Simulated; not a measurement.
# V_Li in LiMgVO4 (Cmcm), charge 0, part 2 of 2

Aim: the structure, spin and electronic states of V_Li in LiMgVO4 (Cmcm) with charge 0. The model is a cell of 56 host atoms with 1 Li taken out.

Plane-wave PAW DFT, PBEsol; relaxation and single points of a defect supercell.

So far: Set-up; Relaxing the atoms, PBEsol.

## 2. Relaxing the atoms, PBEsol (continued)

Level of this step: plane-wave PAW DFT, PBEsol; relaxation of all atoms of a defect supercell.

Relaxation path:

| step | energy less that of the first step (eV) | largest force component (eV/Å) |
| --- | --- | --- |
| 1 | 0.0000 | 3.0558 |
| 2 | -1.1059 | 1.4839 |
| 3 | -1.3089 | 0.9319 |
| 4 | -1.4618 | 0.5594 |
| 5 | -1.5085 | 0.2160 |
| 6 | -1.5127 | 0.0804 |
| 7 | -1.5127 | 0.0847 |
| 8 | -1.5136 | 0.0056 |
| 9 | -1.5136 | 0.0057 |

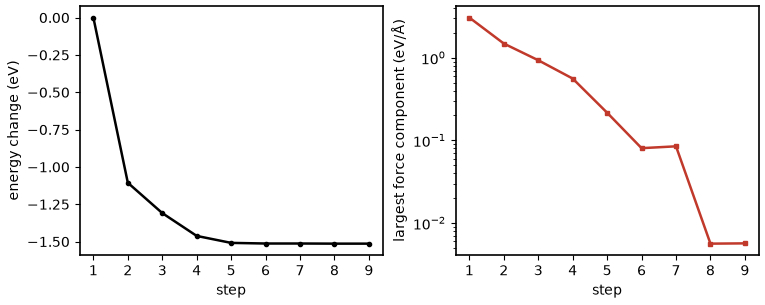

Energy and largest force along the relaxation.

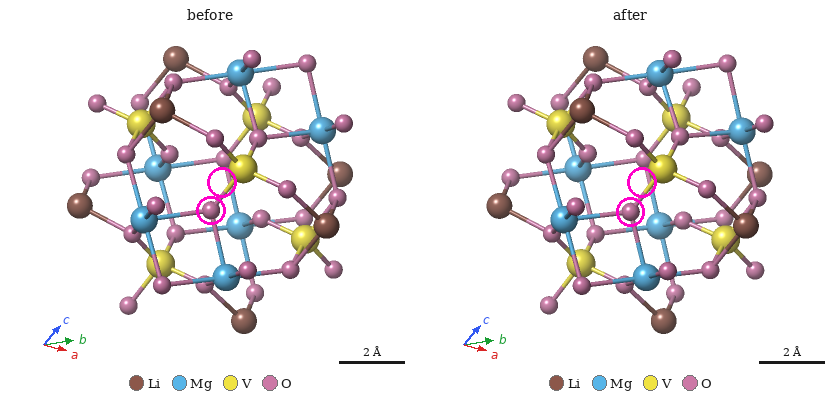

Before and after: the atoms that start within 5 Å of the centre. O30, which moves most, is ringed if it is among them. A ring with no atom in it marks the empty centre.

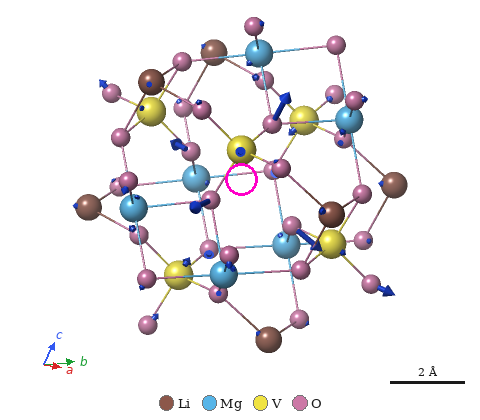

Displacements in the relaxation from the typed sites near the centre, exaggerated, the mean shift taken out; the longest in the cell stands for 0.13 Å. A ring marks the centre wherever it is empty.

The atoms that moved most (Å, from the sites as typed, ahead of the random displacement, the mean shift of all atoms taken out):

| atom | dx | dy | dz | length |
| --- | --- | --- | --- | --- |
| O30 | -0.072 | 0.106 | -0.001 | 0.128 |
| O51 | 0.061 | 0.089 | 0.001 | 0.108 |
| O54 | 0.005 | -0.040 | 0.081 | 0.091 |
| O24 | 0.002 | -0.040 | -0.056 | 0.069 |
| Li5 | 0.055 | -0.018 | 0.009 | 0.059 |
| O27 | 0.010 | 0.004 | 0.051 | 0.052 |
| Li7 | -0.045 | -0.015 | 0.009 | 0.048 |
| O28 | 0.009 | -0.036 | 0.003 | 0.037 |

The largest force component ends at 0.0057 eV/Å, within the tolerance of 0.02 eV/Å. The energy fell by 1.51 eV, counted from the randomly displaced start.

The atoms nearest to the centre after the run:

| atom | distance (Å) |
| --- | --- |
| O24 | 1.992 |
| O54 | 2.021 |
| O51 | 2.193 |
| O30 | 2.210 |
| V22 | 2.610 |
| O50 | 3.102 |
| O28 | 3.111 |
| V17 | 3.121 |
| V18 | 3.135 |

## 3. Single point

The relaxed structure is kept and the sampling changed to a 2×2×2 shifted mesh. This run also reports how far each state near the gap is spread, and the spin density at the nuclei.

The sampling is now a 2×2×2 shifted mesh.

Contents of q0_M1.point/input.yaml:

```yaml
crystal:
  checkpoint: "../q0_M1.relax.run"
  host: checkpoint
basis:
  ecutwfc: 420
  xc_grid: 2
hamiltonian:
  xc: pbesol
kpoints:
  mp_grid: { grid: [2, 2, 2], shift: [0.5, 0.5, 0.5] }
magnetization:
  spin_polarized: true
  initial_magnetization: 1
  spin_locking: { lock_magnetization: hard }
scf:
  occupations: { method: fermi_dirac, width: 0.01 }
  max_iter: 80
output:
  forces: true
  eigenvalues: true
  charged_corrections:
    epsilon: [3.63, 3.69, 3.6]
    static_epsilon: [12.15, 8.58, 7.38]
    defect_position: [0.543823, 0.706177, 0.293823]
  eigenstates: { localisation: true }
  populations: true
  efg: {}
checkpoint:
  read: "../q0_M1.relax.run"
  write: "../q0_M1.point.run"
  compress: false
  write_wavefunctions: false
  write_every: 100000
```

Launch:

```bash
$ dft run input.yaml --threads 4 --pin off --max-ram 7536MiB --backend cpu --events-out ev --progress --plain --runs-dir out
```

Numbers of over 12 decimals in the logs are rounded to 6 here.

Log:

```text
[...]
crystal.checkpoint: the structure is that of <dir>, a `relax` run, at its step 9: its result, under pbesol at a charge of 0 e; 55 atoms read, 0 with a starting moment; crystal.structure_sha256 for this input is
[...]
Crystal: 55 atoms, lattice volume = 599.453 Å³
Basis set: ecut = 420 eV, 11639 PW (Γ), exchange–correlation on 144×120×144 points (8 copies of the dense FFT grid, shifted against one another)
Bands: 254, of which v1, the nominal top of the filled ones, is band 199 counted from 1 (198 counted from 0)
Symmetry: 1 space group operations
[...]
k-points: 4 of 8 (time reversal used)
[...]
Starting moments: Σ|m| = 1 μB on 55 of 55 sites; this step starts from the density that it was given
[...]
SCF iter   1: F=—  HF=-57803.263637 eV  |F-HF|=—  |Δ(HF+E_count)|=         —  Δρ=5.70e-3 (↑1.62e-4 ↓5.70e-3)  dr2=2.65e-1  dr2_m=4.50e-2  M=1.000 μB ∫|m|=1.295 μB  β_m=0.30  ethr=6.59e-5  ⟨swp⟩=4.6  Hψ=10539  notcnv=0
[...]
spin=Collinear: Kerker preconditioning applied to the charge; magnetization (m = ρ↑ − ρ↓) channel mixes plain (no charge-response kernel on spin).
SCF iter   2: F=—  HF=-57803.254248 eV  |F-HF|=—  |Δ(HF+E_count)|=   9.39e-3  Δρ=2.17e-3 (↑1.16e-3 ↓2.17e-3)  dr2=4.80e-2  dr2_m=4.59e-3  M=1.000 μB ∫|m|=1.265 μB  β_m=0.27  ethr=6.59e-5  ⟨swp⟩=2.0  Hψ=2464  notcnv=0
[...]
SCF iter  20: F=-57803.250179 eV  HF=-57803.250179 eV  |F-HF|=5.87e-9  |Δ(HF+E_count)|=  1.89e-10  Δρ=6.13e-7 (↑3.14e-7 ↓6.13e-7)  dr2=7.32e-9  dr2_m=2.49e-10  M=1.000 μB ∫|m|=1.259 μB  ethr=2.44e-12  ⟨swp⟩=2.0  Hψ=3629  notcnv=0
SCF 1 converged in 20 iterations: F = -57803.250179 eV  dr2 = 7.32e-9
[...]
SCF converged after 20 iterations
Stability checked in part: among states of this total moment the steps that led to this state did not find it unstable. No probe was made; neither looks for a lower state of another moment (fixed_total_moment; see scf.lower_state_search)
Magnetization: 1.0000 μB (199.0000 up, 198.0000 down)
Absolute magnetization: 1.2599 μB (∫|ρ↑−ρ↓|, with the PAW one-centre terms)
[...]
Per-site moments (μB) at R_I (Å): [(-0.000116466, 0.789736), (-0.000204166, 0.793581), (-0.000206214, 0.794872), [... 52 left out ...]
Free energy (F): -57803.250179 eV
[...]
Internal energy: -57803.243591 eV  (E = F + TS)
E sigma→0 (E₀):  -57803.246885 eV
Entropy (-TS):   -0.006587 eV (-0.120 meV/atom)
Fermi energy:    4.972576 (↑ 6.767459, ↓ 4.972576) eV
[...]
--- Forces (eV/Å), atoms counted from 1 ---
  atom   1  Li     0.00809843    -0.00862472     0.02131402
  atom   2  Li    -0.00240489     0.00431893    -0.01357414
  [... 14 atoms left out ...]
  atom  17  V      0.02081125    -0.02445021     0.18569688
  atom  18  V      0.01155493     0.01283240     0.21059126
  [... 3 atoms left out ...]
  atom  22  V     -0.16297278     0.24756534    -0.06140559
  [... 1 atom left out ...]
  atom  24  O     -0.00981350     0.08432906    -0.11406458
  [... 3 atoms left out ...]
  atom  28  O      0.02047153     0.03147038    -0.00050318
  [... 1 atom left out ...]
  atom  30  O      0.00322659    -0.03288611    -0.00885634
  [... 8 atoms left out ...]
  atom  39  O      0.01670467     0.06078997     0.06911090
  [... 10 atoms left out ...]
  atom  50  O     -0.01065733     0.00914541     0.00841598
  atom  51  O      0.13022619    -0.06340021    -0.00904212
  [... 2 atoms left out ...]
  atom  54  O     -0.01713869    -0.05718387    -0.08445118
  [... 1 atom left out ...]
  max |Σ_I F_I| component: 2.93e-5 eV/Å
--- PAW observables at the nuclei: V_zz in 10²¹ V/m², potentials from the cell's mean, atoms counted from 1 ---
  [... 32 lines on atoms farther from the defect left out ...]
  atom  17  V  V_zz =    +2.371110   η = 0.8194   by run symmetry: allowed
            electrostatic potential = -2686.563742 V   contact ρ = 65857.793753 e/Å³   contact ρ_s (e/Å³): all electrons -0.023189, valence -0.050449
  atom  18  V  V_zz =    -2.396107   η = 0.9620   by run symmetry: allowed
[...]
atom  22  V  V_zz =    -2.527508   η = 0.4511   by run symmetry: allowed
[...]
atom  24  O  V_zz =    +2.280357   η = 0.8617   by run symmetry: allowed
[...]
atom  28  O  V_zz =    +2.208151   η = 0.1354   by run symmetry: allowed
[...]
atom  30  O  V_zz =    -1.725749   η = 0.5892   by run symmetry: allowed
[...]
atom  39  O  V_zz =    -1.011777   η = 0.8110   by run symmetry: allowed
[...]
atom  50  O  V_zz =    +2.217635   η = 0.1150   by run symmetry: allowed
[...]
atom  51  O  V_zz =    -1.626183   η = 0.5815   by run symmetry: allowed
[...]
atom  54  O  V_zz =    -1.544096   η = 0.8540   by run symmetry: allowed
[...]
--- Band table (eV; the first three rows and the last of 8) ---
[...]
[... further k-points left out ...]
--- Löwdin populations: 55 sites ---
  site symbol       q [e]    m [muB]
     0     Li      2.2901    -0.0009
     1     Li      2.2907    -0.0007
  [... 14 atoms left out ...]
    16      V     11.7011    -0.0200
    17      V     11.7016    -0.0186
  [... 3 atoms left out ...]
    21      V     11.6744    -0.0380
  [... 1 atom left out ...]
    23      O      6.6492     0.0905
  [... 3 atoms left out ...]
    27      O      6.8883     0.0106
  [... 1 atom left out ...]
    29      O      6.8300     0.0990
  [... 8 atoms left out ...]
    38      O      6.7463     0.0415
  [... 10 atoms left out ...]
    49      O      6.8883     0.0105
    50      O      6.8266     0.0937
  [... 2 atoms left out ...]
    53      O      6.6461     0.0541
  [... 1 atom left out ...]
  spilling = 0.005331 (of n_electrons = 397.000000)
```

Run time: 2.6 min. Hardware: 4 threads of Arm Neoverse V1, shared host; peak memory 3.3 GiB.

The column dr2 measures how far the density is from self-consistency, as an energy; F and HF (Harris–Foulkes) agree once it is small.

Under PBEsol at a 2×2×2 shifted mesh the largest force component on this structure is 0.25 eV/Å, so it isn't at rest in these settings.

States next to the filling edge at the first k-point, on the run's own zero (eigenstates.tsv). The participation number counts the atoms that a state is spread over, of 55; bands count from 0.

| spin | band | energy (eV) | occupation | participation | largest share on | share |
| --- | --- | --- | --- | --- | --- | --- |
| down | 192 | 4.614 | 1.00 | 18.3 | O24 | 0.17 |
| down | 193 | 4.653 | 1.00 | 27.1 | O30 | 0.06 |
| down | 194 | 4.679 | 1.00 | 22.3 | O24 | 0.11 |
| down | 195 | 4.814 | 1.00 | 23.4 | O25 | 0.08 |
| down | 196 | 4.949 | 0.91 | 12.5 | O30 | 0.18 |
| down | 197 | 4.970 | 0.56 | 21.8 | O38 | 0.10 |
| down | 198 | 5.072 | 0.00 | 19.3 | O24 | 0.11 |
| down | 199 | 8.594 | 0.00 | 10.6 | V20 | 0.19 |
| down | 200 | 8.724 | 0.00 | 12.6 | V21 | 0.15 |
| down | 201 | 8.734 | 0.00 | 12.3 | V20 | 0.14 |
| down | 202 | 8.763 | 0.00 | 7.2 | V20 | 0.28 |
| up | 193 | 4.564 | 1.00 | 23.7 | O24 | 0.09 |
| up | 194 | 4.612 | 1.00 | 17.5 | O24 | 0.13 |
| up | 195 | 4.712 | 1.00 | 25.7 | O24 | 0.07 |
| up | 196 | 4.820 | 1.00 | 20.3 | O30 | 0.12 |
| up | 197 | 4.883 | 1.00 | 26.6 | O54 | 0.07 |
| up | 198 | 4.940 | 1.00 | 21.4 | O40 | 0.09 |
| up | 199 | 8.596 | 0.00 | 10.6 | V20 | 0.19 |
| up | 200 | 8.718 | 0.00 | 12.2 | V21 | 0.15 |
| up | 201 | 8.734 | 0.00 | 12.2 | V20 | 0.14 |
| up | 202 | 8.752 | 0.00 | 6.5 | V20 | 0.30 |
| up | 203 | 8.774 | 0.00 | 9.0 | V20 | 0.23 |

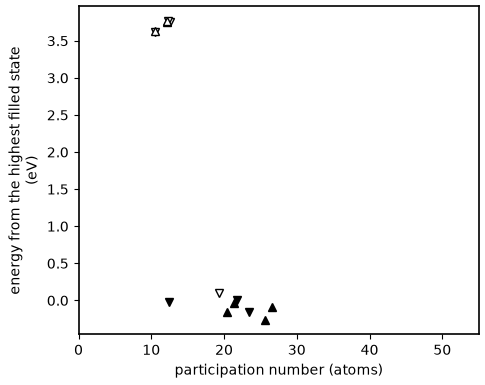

States next to the filling edge at the first k-point: energy against spread. Filled marks are occupied, open marks empty; triangles up and down are the spins.

Valence electrons by atom (Löwdin), nearest atoms first, with the excess over far atoms of the same element, which can also hold differences between inequivalent host sites (the log counts sites from 0):

| atom | distance from the centre (Å) | electrons | excess |
| --- | --- | --- | --- |
| O24 | 1.99 | 6.649 | -0.176 |
| O54 | 2.02 | 6.646 | -0.179 |
| O51 | 2.19 | 6.827 | 0.001 |
| O30 | 2.21 | 6.830 | 0.004 |
| V22 | 2.61 | 11.674 | -0.022 |
| O50 | 3.10 | 6.888 | 0.063 |
| O28 | 3.11 | 6.888 | 0.063 |
| V17 | 3.12 | 11.701 | 0.005 |

The largest moments in the atoms' spheres: O30 0.07, O51 0.07, O24 0.07, O27 0.06, O42 0.06, O41 0.05 μB.

Contact couplings A = (2/3) μ0 ge μB gN μN ρs / (2S h), for each element's most abundant magnetic isotope:

| atom | isotope | distance from the centre (Å) | contact spin density (e/Å³) | A (MHz) |
| --- | --- | --- | --- | --- |
| V22 | 51V | 2.61 | -0.0583 | -10.2 |
| V16 | 51V | 5.88 | 0.0261 | 4.6 |
| V17 | 51V | 3.12 | -0.0232 | -4.0 |
| V18 | 51V | 3.13 | -0.0218 | -3.8 |
| O51 | 17O | 2.19 | 0.0379 | -3.4 |
| O30 | 17O | 2.21 | 0.0376 | -3.4 |
| V21 | 51V | 5.93 | -0.0135 | -2.4 |
| O27 | 17O | 4.61 | 0.0255 | -2.3 |
| O24 | 17O | 1.99 | 0.0245 | -2.2 |
| O42 | 17O | 3.20 | 0.0236 | -2.1 |

From the caveats of place-levels on the PBEsol run of this state at a 2×2×2 shifted mesh, each cut to its opening words:

- charge 0 (1 μB): its displacements don't fall off away from the defect: farther atoms stand 0.041 Å off the host's places

## 4. Results

```yaml
charge: 0
total_moment: 1.00 μB, locked in the input
energy_gained_in_the_first_finished_relaxation_of_this_state_as_set_up: 1.51 eV, from the randomly displaced start
largest_displacement_from_the_ideal_sites: 0.13 Å
atoms_nearest_to_the_centre: O 1.99, O 2.02, O 2.19, O 2.21, V 2.61, O 3.10, O 3.11, V 3.12, V 3.13 Å
states_at_the_filling_edge: filled in part
largest_moment_in_an_atom_s_sphere: 0.07 μB on O30; 2 others come within a tenth of that
```

In words: At charge 0 the cell relaxes by 1.51 eV from its start (a figure that depends in part on that start) in its first finished relaxation; after the last one (PBEsol) atoms stand up to 0.13 Å from the ideal sites. place-levels (PBEsol) holds charge 0 at 1 μB, and puts (+1/0) at 0.00 eV (with band filling) and (0/−1) at 0.05 eV above the valence top, with a gap of 3.41 eV. The energy fell by 1.514 eV from the randomly displaced start; against the sites as typed, O30 ends farthest off, by 0.13 Å, once the mean shift is taken out. Under PBEsol at a 2×2×2 shifted mesh, some levels at the filling edge are filled in part, under a smearing of 0.01 eV. Under PBEsol the spin or a carrier reads as spread out; as far as it is, those hyperfine couplings shrink as the cell grows and aren't those of a centre alone. Keep in mind: the images are only 8.4 Å apart; PBEsol makes the gap too small and tends to spread out bound carriers; force components of up to 0.25 eV/Å remain in a run at the final settings.

[Logs are printed without paths, hosts, clocks, repeated set-up lines and the standing remarks that a program may print on its own settings, such as how far it seeks lower states.]

[Hosts, paths, dates, database ids (printed as entryN), source tags and the programs' standing remarks are cut or masked in the printed files.]

[A defect's name tells the site on which it was built; relaxed atoms can leave that site.]

[For some hosts the program warned that the k-mesh of the response run may be too coarse for force constants and the static dielectric constant; such warnings are not shown here.]
